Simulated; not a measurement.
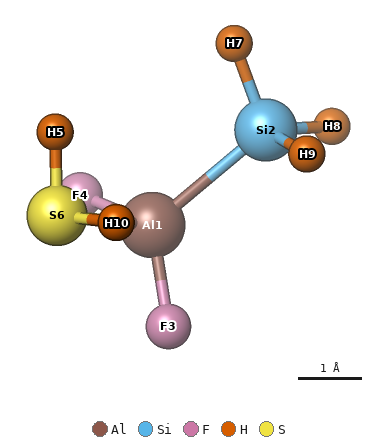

**Figure 1.** The structure as given in the input (ball-and-stick view, seen at a tilt; atoms are numbered from 1 in the order of the input). Sticks mark near contacts.

**AlSiH₅SF₂: single-point calculation**

AlSiH₅SF₂, computed with RKS PBE0-D4/def2-TZVPP.

The geometry is the reactant side of a reaction. The reaction was set up to form Al1–S6 and Si2–H5 and to break Al1–Si2 and H5–S6 (atoms counted from 1 in the order of the input); sticks are drawn by distance alone. The geometry comes from this level: PBE0-D4/def2-TZVP.

The input:
```yaml
crystal:
  periodic: [false, false, false]
  atoms:
    - {symbol: Al, position_ang: [-1.085533, 0.483266, -0.300570]}
    - {symbol: Si, position_ang: [1.175257, 0.165225, -1.154672]}
    - {symbol: F, position_ang: [-2.299174, -0.488005, -0.881480]}
    - {symbol: F, position_ang: [-1.519749, 1.980463, 0.268473]}
    - {symbol: H, position_ang: [0.104286, -0.038535, 2.422442]}
    - {symbol: S, position_ang: [-1.040166, -0.597828, 1.991719]}
    - {symbol: H, position_ang: [2.177961, 0.820432, -0.262205]}
    - {symbol: H, position_ang: [1.387755, 0.699952, -2.528505]}
    - {symbol: H, position_ang: [1.527852, -1.286316, -1.183448]}
    - {symbol: H, position_ang: [-0.428389, -1.738857, 1.628146]}
basis:
  gaussian: {orbitals: def2-TZVPP}
hamiltonian: {xc: pbe0, dispersion: d4}
output: {orbitals: {seedname: orbitals}}
```

Run on 8 threads of Intel Xeon, 31 GiB of memory available, shared host.

Run as:
```bash
dft run in.yaml --threads 8 --pin off --events-out ev --progress --plain --max-ram 19148MiB
```

What the program printed:
```
Functional definition: PBE0
  name "PBE0"
  cite "Adamo & Barone, J. Chem. Phys. 110, 6158 (1999) doi:10.1063/1.478522"
  cite "Perdew, Burke & Ernzerhof, Phys. Rev. Lett. 77, 3865 (1996) doi:10.1103/PhysRevLett.77.3865"
  parent pbe
  parameter a = 0.25
  parameter kappa = 0.804
  parameter beta = 0.06672455060314922
  exchange = (1 - a)*pbe_x(kappa = kappa, mu = beta*pi^2/3) + a*exact_x
  correlation = pbe_c(beta = beta)
1513 factors; their error is unknown
mean field evaluation 1: about -30813.1731 eV, gradient 5.4e1 eV
mean field evaluation 2: about -30805.9442 eV, gradient 9.1e1 eV
mean field evaluation 4: about -30817.5094 eV, gradient 1.6e0 eV
mean field evaluation 8: about -30817.5169 eV, gradient 6.1e-2 eV
mean field evaluation 16: about -30817.5709 eV, gradient 6.0e-5 eV
mean field -30817.57088891 eV, -1132.5248412678 hartree, gradient 6.0e-5 eV, S^2 0.000000; 0 other end points of the search recorded, 0 dependent functions left out
reference -30817.57092545 eV, -1132.5248426105 hartree; 33, 33 occupied and 225, 225 virtual orbitals, 1513 factors
Total energy: -30817.76651351 eV, -1132.5320303391 hartree
```

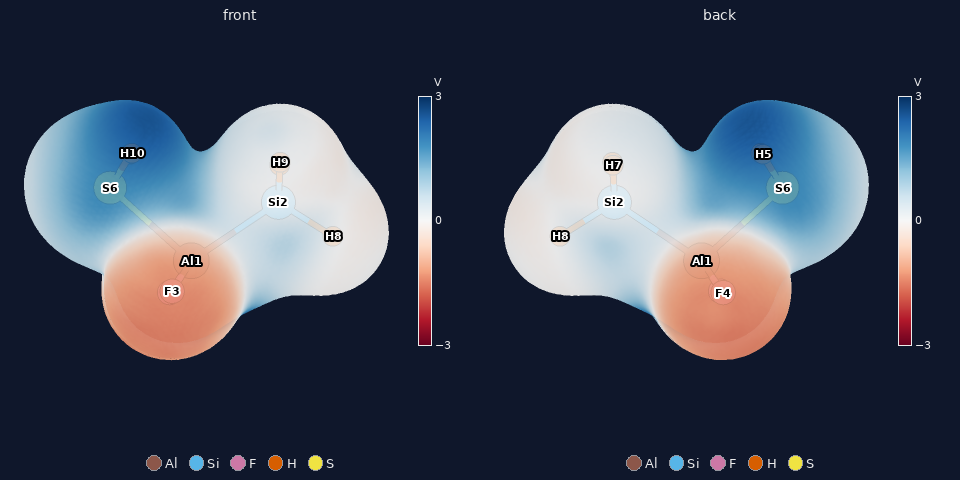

**Figure 2.** The molecular electrostatic potential painted on the density surface at 0.002 e/bohr³, seen face on and from behind; red is negative and blue positive. A positive charge is drawn to the negative regions and a negative charge to the positive ones.

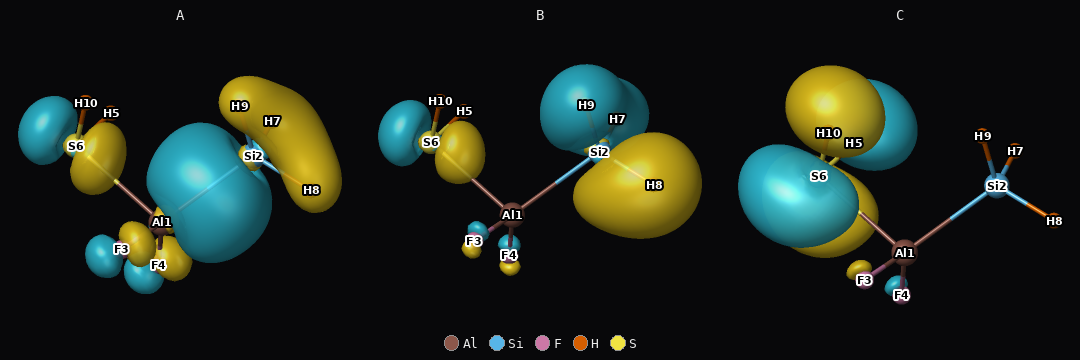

**Figure 3.** Three frontier orbitals at ±0.1 Å⁻³ᐟ² (yellow and cyan are the two phases). B is the HOMO−1 (−9.63 eV). Its weight (Hirshfeld) is mainly on Si2 (40 %), H8 (30 %), H9 (10 %), H7 (10 %) and S6 (10 %). A is the HOMO (−7.74 eV). It lies mainly on Si2 (45 %), Al1 (25 %) and S6 (10 %). C is the LUMO (−0.89 eV). Its weight (Hirshfeld) is mainly on S6 (55 %), H5 (20 %) and H10 (20 %). The HOMO–LUMO gap is 6.85 eV between the orbital energies.

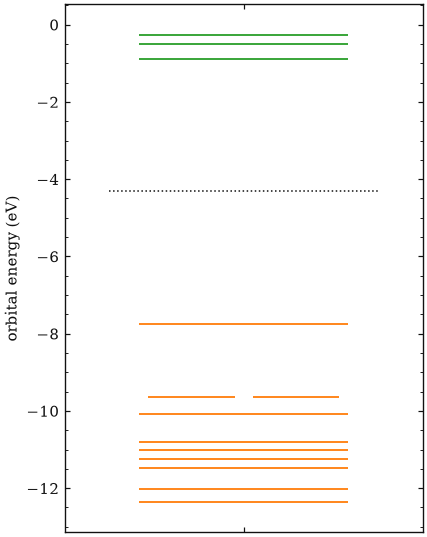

**Figure 4.** Orbital energies near the frontier; the dotted line parts filled from empty levels, and levels within 0.02 eV of each other stand side by side. Highest filled −7.74 eV, lowest empty −0.89 eV, 6.85 eV apart.

Results in brief:

```json
{"quantity": "outcome", "value": "converged"}
{"quantity": "total energy", "value": "−30817.7665 eV"}
{"quantity": "mean-field energy", "value": "−30817.5709 eV"}
{"quantity": "dispersion energy", "value": "−0.1956 eV"}
{"quantity": "SCF solution under orbital rotations", "value": "stable"}
{"quantity": "HOMO", "value": "−7.74 eV"}
{"quantity": "LUMO", "value": "−0.89 eV"}
{"quantity": "wall time", "value": "1.1 s (CPU time 6.7 s)"}
{"quantity": "peak memory", "value": "0.76 GiB"}
```
